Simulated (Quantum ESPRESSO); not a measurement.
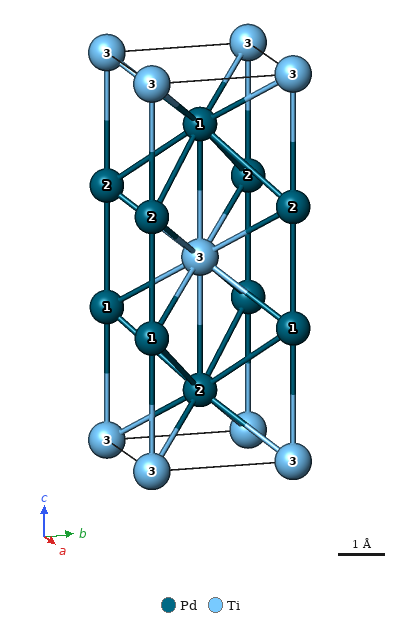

*The input geometry (ball-and-stick view of the cell 2 times as large as that of the calculation, set on its symmetry axes, seen slightly off an axis; atoms are numbered from 1 in the order of the input). An atom can appear more than once, as a periodic image.*

**TiPd2: band-structure run**

The run: band-structure run of TiPd2 (I4/mmm, 3 atoms in the cell). Method and program: Kohn-Sham DFT of a periodic cell, PBEsol, GBRV 1.5 PBEsol, no spin polarisation (Quantum ESPRESSO 7.5).

The structure derives from a Materials Project entry.

### Log
```
This program is part of the open-source Quantum ESPRESSO suite
     for quantum simulation of materials; please cite
         "P. Giannozzi et al., J. Phys.:Condens. Matter 21 395502 (2009);
         "P. Giannozzi et al., J. Phys.:Condens. Matter 29 465901 (2017);
         "P. Giannozzi et al., J. Chem. Phys. 152 154105 (2020);
          URL
     in publications or presentations arising from this work. More details at

     Message from routine setup:
     using ibrav=0 with symmetry is DISCOURAGED, use correct ibrav instead

     K-points division:     npool     =       2
     Subspace diagonalization in iterative solution of the eigenvalue problem:
     a serial algorithm will be used

     G-vector sticks info
     --------------------
     sticks:   dense  smooth     PW     G-vecs:    dense   smooth      PW
     Sum        2081    1033    343                36683    12911    2477

     Using Slab Decomposition

     bravais-lattice index     =            0
     lattice parameter (alat)  =       8.0000  a.u.
     unit-cell volume          =     317.5812 (a.u.)^3
     number of atoms/cell      =            3
     number of atomic types    =            2
     number of electrons       =        44.00
     number of Kohn-Sham states=           31
     kinetic-energy cutoff     =      45.0000  Ry
     charge density cutoff     =     360.0000  Ry
     scf convergence threshold =      6.0E-10
     mixing beta               =       0.5000
     number of iterations used =            8  plain     mixing
     Exchange-correlation= SLA  PW   PSX  PSC
                           (   1   4  10   8   0   0   0)

     celldm(1)=   8.000000  celldm(2)=   0.000000  celldm(3)=   0.000000
     celldm(4)=   0.000000  celldm(5)=   0.000000  celldm(6)=   0.000000

     crystal axes: (cart. coord. in units of alat)
               a(1) = (  -0.386779   0.386779   1.036570 )
               a(2) = (   0.386779  -0.386779   1.036570 )
               a(3) = (   0.386779   0.386779  -1.036570 )

     reciprocal axes: (cart. coord. in units 2 pi/alat)
               b(1) = (  0.000000  1.292727  0.482360 )
               b(2) = (  1.292727  0.000000  0.482360 )
               b(3) = (  1.292727  1.292727  0.000000 )

     PseudoPot. # 1 for Pd read from file:
     pd_pbesol_v1.4.uspp.F.UPF
     Pseudo is Ultrasoft + core correction, Zval = 16.0
     Generated by new atomic code, or converted to UPF format
     Using radial grid of  887 points,  6 beta functions with:
                l(1) =   0
                l(2) =   0
                l(3) =   1
                l(4) =   1
                l(5) =   2
                l(6) =   2
     Q(r) pseudized with  8 coefficients,  rinner =    1.130   1.130   1.130
                                                       1.130   1.130

     PseudoPot. # 2 for Ti read from file:
     ti_pbesol_v1.4.uspp.F.UPF
     Pseudo is Ultrasoft + core correction, Zval = 12.0
     Generated by new atomic code, or converted to UPF format
     Using radial grid of  851 points,  6 beta functions with:
                l(1) =   0
                l(2) =   0
                l(3) =   1
                l(4) =   1
                l(5) =   2
                l(6) =   2
     Q(r) pseudized with  6 coefficients,  rinner =    1.000   1.000   1.000
                                                       1.000   1.000

     atomic species   valence    mass     pseudopotential
     Pd               16.00   106.42000     Pd( 1.00)
     Ti               12.00    47.86700     Ti( 1.00)

     16 Sym. Ops., with inversion, found

   Cartesian axes

     site n.     atom                  positions (alat units)
         1        Pd     tau(   1) = (   0.0000000   0.0000000   0.7113668  )
         2        Pd     tau(   2) = (  -0.0000000  -0.0000000   1.3617729  )
         3        Ti     tau(   3) = (   0.0000000   0.0000000   0.0000000  )

     number of k points=   126  Fermi-Dirac smearing, width (Ry)=  0.0037

     Number of k-points >= 100: set verbosity='high' to print them.

     Dense  grid:    36683 G-vectors     FFT dimensions: (  60,  60,  60)

     Smooth grid:    12911 G-vectors     FFT dimensions: (  45,  45,  45)

     Check: negative core charge=   -0.000005

     Initial potential from superposition of free atoms

     starting charge      41.9999, renormalised to      44.0000

     negative rho (up, down):  1.564E-01 0.000E+00
     Starting wfcs are   34 randomized atomic wfcs

     Self-consistent Calculation

     iteration #  1     ecut=    45.00 Ry     beta= 0.50
     Davidson diagonalization with overlap
     ethr =  1.00E-02,  avg # of iterations =  3.6

     negative rho (up, down):  1.476E-01 0.000E+00

     total energy              =    -492.16311350 Ry
     estimated scf accuracy    <      39.95943136 Ry

     iteration #  2     ecut=    45.00 Ry     beta= 0.50
     Davidson diagonalization with overlap
     ethr =  1.00E-02,  avg # of iterations =  3.8

     negative rho (up, down):  1.544E-01 0.000E+00

     total energy              =    -510.27758426 Ry
     estimated scf accuracy    <      73.34515250 Ry

     iteration #  3     ecut=    45.00 Ry     beta= 0.50
     Davidson diagonalization with overlap
     ethr =  1.00E-02,  avg # of iterations =  3.7

     negative rho (up, down):  1.561E-01 0.000E+00

     total energy              =    -517.02954180 Ry
     estimated scf accuracy    <       8.63051016 Ry

     iteration #  4     ecut=    45.00 Ry     beta= 0.50
     Davidson diagonalization with overlap
     ethr =  1.00E-02,  avg # of iterations =  2.4

     negative rho (up, down):  1.561E-01 0.000E+00

     total energy              =    -517.30761424 Ry
     estimated scf accuracy    <       3.17099129 Ry

     iteration #  5     ecut=    45.00 Ry     beta= 0.50
     Davidson diagonalization with overlap
     ethr =  7.21E-03,  avg # of iterations =  1.2

     negative rho (up, down):  1.559E-01 0.000E+00

     total energy              =    -517.40903592 Ry
     estimated scf accuracy    <       2.95712414 Ry

     iteration #  6     ecut=    45.00 Ry     beta= 0.50
     Davidson diagonalization with overlap
     ethr =  6.72E-03,  avg # of iterations =  1.1

     negative rho (up, down):  1.585E-01 0.000E+00

     total energy              =    -515.94357785 Ry
     estimated scf accuracy    <       3.18024265 Ry

     iteration #  7     ecut=    45.00 Ry     beta= 0.50
     Davidson diagonalization with overlap
     ethr =  6.72E-03,  avg # of iterations =  2.6

     negative rho (up, down):  1.570E-01 0.000E+00

     total energy              =    -516.19224058 Ry
     estimated scf accuracy    <       1.57082689 Ry

     iteration #  8     ecut=    45.00 Ry     beta= 0.50
     Davidson diagonalization with overlap
     ethr =  3.57E-03,  avg # of iterations =  1.2

     negative rho (up, down):  1.566E-01 0.000E+00

     total energy              =    -516.62302063 Ry
     estimated scf accuracy    <       0.61147085 Ry

     iteration #  9     ecut=    45.00 Ry     beta= 0.50
     Davidson diagonalization with overlap
     ethr =  1.39E-03,  avg # of iterations =  1.0

     negative rho (up, down):  1.560E-01 0.000E+00

     total energy              =    -516.51007812 Ry
     estimated scf accuracy    <       0.42542166 Ry

     iteration # 10     ecut=    45.00 Ry     beta= 0.50
     Davidson diagonalization with overlap
     ethr =  9.67E-04,  avg # of iterations =  1.3

     negative rho (up, down):  1.561E-01 0.000E+00

     total energy              =    -516.56259927 Ry
     estimated scf accuracy    <       0.00797884 Ry

     iteration # 11     ecut=    45.00 Ry     beta= 0.50
     Davidson diagonalization with overlap
     ethr =  1.81E-05,  avg # of iterations =  5.0

     negative rho (up, down):  1.560E-01 0.000E+00

     total energy              =    -516.56361292 Ry
     estimated scf accuracy    <       0.00025034 Ry

     iteration # 12     ecut=    45.00 Ry     beta= 0.50
     Davidson diagonalization with overlap
     ethr =  5.69E-07,  avg # of iterations =  4.0

     negative rho (up, down):  1.559E-01 0.000E+00

     total energy              =    -516.56427795 Ry
     estimated scf accuracy    <       0.00617860 Ry

     iteration # 13     ecut=    45.00 Ry     beta= 0.50
     Davidson diagonalization with overlap
     ethr =  5.69E-07,  avg # of iterations =  1.0

     negative rho (up, down):  1.559E-01 0.000E+00

     total energy              =    -516.56376347 Ry
     estimated scf accuracy    <       0.00497162 Ry

     iteration # 14     ecut=    45.00 Ry     beta= 0.50
     Davidson diagonalization with overlap
     ethr =  5.69E-07,  avg # of iterations =  1.9

     negative rho (up, down):  1.559E-01 0.000E+00

     total energy              =    -516.56366951 Ry
     estimated scf accuracy    <       0.00116944 Ry

     iteration # 15     ecut=    45.00 Ry     beta= 0.50
     Davidson diagonalization with overlap
     ethr =  5.69E-07,  avg # of iterations =  1.7

     negative rho (up, down):  1.559E-01 0.000E+00

     total energy              =    -516.56375943 Ry
     estimated scf accuracy    <       0.00000813 Ry

     iteration # 16     ecut=    45.00 Ry     beta= 0.50
     Davidson diagonalization with overlap
     ethr =  1.85E-08,  avg # of iterations =  2.1

     negative rho (up, down):  1.559E-01 0.000E+00

     total energy              =    -516.56376091 Ry
     estimated scf accuracy    <       0.00000784 Ry

     iteration # 17     ecut=    45.00 Ry     beta= 0.50
     Davidson diagonalization with overlap
     ethr =  1.78E-08,  avg # of iterations =  1.0

     negative rho (up, down):  1.559E-01 0.000E+00

     total energy              =    -516.56376176 Ry
     estimated scf accuracy    <       0.00000004 Ry

     iteration # 18     ecut=    45.00 Ry     beta= 0.50
     Davidson diagonalization with overlap
     ethr =  8.70E-11,  avg # of iterations =  2.0

     negative rho (up, down):  1.559E-01 0.000E+00

     End of self-consistent calculation

     Number of k-points >= 100: set verbosity='high' to print the bands.

     the Fermi energy is    16.7333 ev

!    total energy              =    -516.56376176 Ry
     estimated scf accuracy    <          5.4E-10 Ry
     smearing contrib. (-TS)   =      -0.00145159 Ry
     internal energy E=F+TS    =    -516.56231017 Ry

     The total energy is F=E-TS. E is the sum of the following terms:
     one-electron contribution =    -138.16900884 Ry
     hartree contribution      =      99.04035692 Ry
     xc contribution           =     -80.08595453 Ry
     ewald contribution        =    -397.34770373 Ry

     convergence has been achieved in  18 iterations

     negative rho (up, down):  1.559E-01 0.000E+00

     Forces acting on atoms (cartesian axes, Ry/au):

     atom    1 type  1   force =     0.00000000    0.00000000    0.00322947
     atom    2 type  1   force =     0.00000000    0.00000000   -0.00322947
     atom    3 type  2   force =    -0.00000000   -0.00000000   -0.00000000

     Total force =     0.004567     Total SCF correction =     0.000010

     Computing stress (Cartesian axis) and pressure

     negative rho (up, down):  1.559E-01 0.000E+00
          total   stress  (Ry/bohr**3)                   (kbar)     P=      -83.64
  -0.00054894  -0.00000000  -0.00000000          -80.75       -0.00       -0.00
   0.00000000  -0.00054894   0.00000000            0.00      -80.75        0.00
  -0.00000000  -0.00000000  -0.00060793           -0.00       -0.00      -89.43

=------------------------------------------------------------------------------=
   JOB DONE.
=------------------------------------------------------------------------------=
```

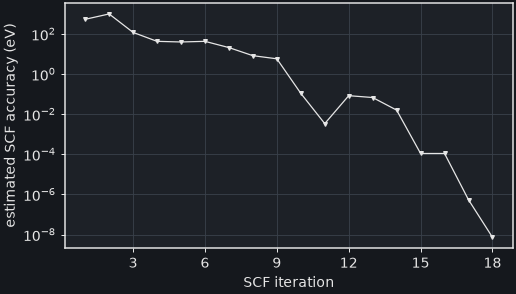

*Convergence of the self-consistent field: estimated SCF accuracy against the iteration.*

The field takes 18 iterations in all.

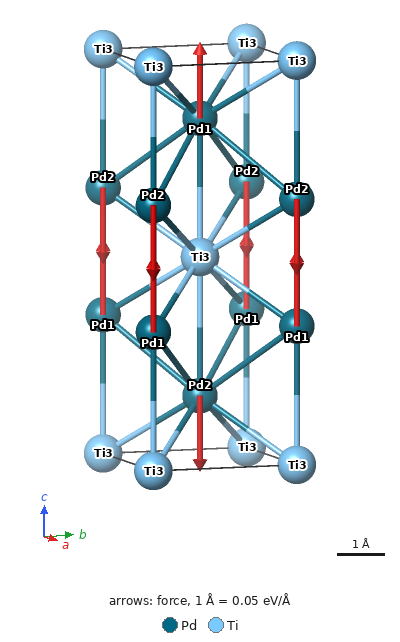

*Forces on the atoms as red arrows (ball-and-stick view of the cell 2 times as large as that of the calculation, set on its symmetry axes, seen slightly off an axis; atoms are numbered from 1 in the order of the input).*

The largest act on Pd1, Pd2 (0.08 eV/Å). The geometry is not a stationary point of this energy.

This output came from the following input.

### Input
```
&CONTROL
  calculation = 'scf'
  prefix = 'pwscf'
  outdir = './tmp'
  pseudo_dir = './pseudo'
  tprnfor = .true.
  tstress = .true.
  disk_io = 'low'
/
&SYSTEM
  ibrav = 0
  celldm(1) = 8
  nat = 3
  ntyp = 2
  ecutwfc = 45
  ecutrho = 360
  nbnd = 31
  occupations = 'smearing'
  smearing = 'fd'
  degauss = 0.00367493
/
&ELECTRONS
  conv_thr = 6d-10
  electron_maxstep = 120
  mixing_beta = 0.5
/
ATOMIC_SPECIES
Pd   106.4200 pd_pbesol_v1.4.uspp.F.UPF
Ti    47.8670 ti_pbesol_v1.4.uspp.F.UPF
CELL_PARAMETERS alat
 -0.3867792221262   0.3867792221262   1.0365698176306
  0.3867792221262  -0.3867792221262   1.0365698176306
  0.3867792221262   0.3867792221262  -1.0365698176306
ATOMIC_POSITIONS crystal
Pd     0.3431350000    0.3431350000    0.0000000000
Pd     0.6568650000    0.6568650000    0.0000000000
Ti     0.0000000000    0.0000000000    0.0000000000
K_POINTS automatic
11 11 11 0 0 0
```

### File bands.in
```
&CONTROL
  calculation = 'bands'
  prefix = 'pwscf'
  outdir = './tmp'
  pseudo_dir = './pseudo'
  disk_io = 'low'
  verbosity = 'high'
/
&SYSTEM
  ibrav = 0
  celldm(1) = 8
  nat = 3
  ntyp = 2
  ecutwfc = 45
  ecutrho = 360
  nbnd = 31
  occupations = 'smearing'
  smearing = 'fd'
  degauss = 0.00367493
/
&ELECTRONS
  conv_thr = 1d-08
  electron_maxstep = 120
  mixing_beta = 0.5
  diago_full_acc = .true.
  startingwfc = 'random'
/
ATOMIC_SPECIES
Pd   106.4200 pd_pbesol_v1.4.uspp.F.UPF
Ti    47.8670 ti_pbesol_v1.4.uspp.F.UPF
CELL_PARAMETERS alat
 -0.3867792221262   0.3867792221262   1.0365698176306
  0.3867792221262  -0.3867792221262   1.0365698176306
  0.3867792221262   0.3867792221262  -1.0365698176306
ATOMIC_POSITIONS crystal
Pd     0.3431350000    0.3431350000    0.0000000000
Pd     0.6568650000    0.6568650000    0.0000000000
Ti     0.0000000000    0.0000000000    0.0000000000
K_POINTS crystal
60
 0.0000000000  0.0000000000  0.0000000000 1
-0.0555555556  0.0555555556  0.0000000000 1
-0.1111111111  0.1111111111  0.0000000000 1
-0.1666666667  0.1666666667  0.0000000000 1
-0.2222222222  0.2222222222  0.0000000000 1
-0.2777777778  0.2777777778  0.0000000000 1
-0.3333333333  0.3333333333  0.0000000000 1
-0.3888888889  0.3888888889  0.0000000000 1
-0.4444444444  0.4444444444  0.0000000000 1
-0.5000000000  0.5000000000  0.0000000000 1
-0.5000000000  0.5000000000 -0.0696144117 1
-0.4569614412  0.4569614412 -0.1126529705 1
-0.4139228823  0.4139228823 -0.1556915294 1
-0.3708843235  0.3708843235 -0.1987300882 1
-0.3278457647  0.3278457647 -0.2417686470 1
-0.2848072059  0.2848072059 -0.2848072059 1
-0.2441204622  0.2441204622 -0.2441204622 1
-0.2034337185  0.2034337185 -0.2034337185 1
-0.1627469748  0.1627469748 -0.1627469748 1
-0.1220602311  0.1220602311 -0.1220602311 1
-0.0813734874  0.0813734874 -0.0813734874 1
-0.0406867437  0.0406867437 -0.0406867437 1
 0.0000000000  0.0000000000  0.0000000000 1
 0.1000000000  0.1000000000 -0.1000000000 1
 0.2000000000  0.2000000000 -0.2000000000 1
 0.3000000000  0.3000000000 -0.3000000000 1
 0.4000000000  0.4000000000 -0.4000000000 1
 0.5000000000  0.5000000000 -0.5000000000 1
 0.4641345343  0.5358654657 -0.5358654657 1
 0.4282690686  0.5717309314 -0.5717309314 1
 0.3924036029  0.6075963971 -0.6075963971 1
 0.3565381372  0.6434618628 -0.6434618628 1
 0.3206726715  0.6793273285 -0.6793273285 1
 0.2848072059  0.7151927941 -0.7151927941 1
 0.1424036029  0.6075963971 -0.6075963971 1
 0.0000000000  0.5000000000 -0.5000000000 1
-0.0357142857  0.5357142857 -0.4642857143 1
-0.0714285714  0.5714285714 -0.4285714286 1
-0.1071428571  0.6071428571 -0.3928571429 1
-0.1428571429  0.6428571429 -0.3571428571 1
-0.1785714286  0.6785714286 -0.3214285714 1
-0.2142857143  0.7142857143 -0.2857142857 1
-0.2500000000  0.7500000000 -0.2500000000 1
-0.1434618628  0.8101285294 -0.3333333333 1
-0.0369237255  0.8702570589 -0.4166666667 1
 0.0696144117  0.9303855883 -0.5000000000 1
 0.1126529705  0.8873470295 -0.5000000000 1
 0.1556915294  0.8443084706 -0.5000000000 1
 0.1987300882  0.8012699118 -0.5000000000 1
 0.2417686470  0.7582313530 -0.5000000000 1
 0.2848072059  0.7151927941 -0.5000000000 1
 0.3278457647  0.6721542353 -0.5000000000 1
 0.3708843235  0.6291156765 -0.5000000000 1
 0.4139228823  0.5860771177 -0.5000000000 1
 0.4569614412  0.5430385588 -0.5000000000 1
 0.5000000000  0.5000000000 -0.5000000000 1
-0.5000000000  0.5000000000  0.0000000000 1
-0.4166666667  0.5833333333 -0.0833333333 1
-0.3333333333  0.6666666667 -0.1666666667 1
-0.2500000000  0.7500000000 -0.2500000000 1
```

Launched with:
```bash
OMP_NUM_THREADS=1 mpirun -n 2 pw.x -nk 2 -in pw.in > pw.out
OMP_NUM_THREADS=1 mpirun -n 2 pw.x -nk 2 -in bands.in > bands.out
```

### Summary

- outcome: converged
- space group (tolerance 0.01 Å): I4/mmm (139)
- electrons treated: 44
- free energy: −7028.2080 eV
- Fermi energy: 16.733 eV
- gap on the k-point mesh: none (metallic)
- pressure: −8.36 GPa
- largest force (length of the vector): 0.083 eV/Å
- hardware: 2 threads of Intel Xeon (Granite Rapids), 32 GiB of memory available, shared host
- wall time: 2 min (CPU time 4.1 min)
- peak memory: 0.34 GiB

Notes on the run: negative rho. The cell is under a tension of 8.4 GPa at this level, so it is not at its equilibrium volume.
